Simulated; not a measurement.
# PbO₂(111) seen layer by layer

A film of PbO₂ (space group Fm3̄m) with (111) faces, 18 atomic planes thick (a = 3.821 Å in the plane). Dots are coloured by the share of each state in the outer layers of the two faces and the vacuum beyond; lines join the levels by number. Taken from an LDA calculation by the program (a plane-wave cutoff of 420 eV and 12 × 12 × 1 k-points). Zero is the Fermi level.

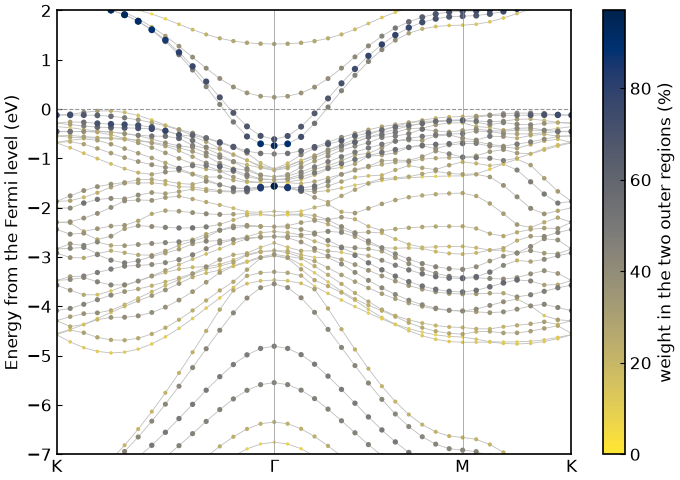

The most surface-bound level at the labelled points is the one at −1.56 eV at Γ, with 96 % of its weight in the two outer regions.

```
point  energy (eV)  weight in the two outer regions (%)  weight in the middle region (%)
    Γ        −1.56                                   96                                1
    Γ        −0.74                                   93                                1
    K        −0.12                                   77                                2
```

That is how surface states and resonances show up in a slab. For comparison, half of all levels shown have more than 33 % of their weight in the outer regions and more than 23 % in the middle one.

Whether PbO₂ takes this crystal structure at room conditions isn't tested here. Spin–orbit coupling is left out. It splits the 6p states of Pb by over 1 eV, so the real states there look different.

The run (SCF, states at listed k-points and DOS, LDA, PbO2, 18 atoms, k-mesh 12×12×1, cutoff 420 eV) took 38 s on 8 threads of Arm Neoverse N1, shared host.
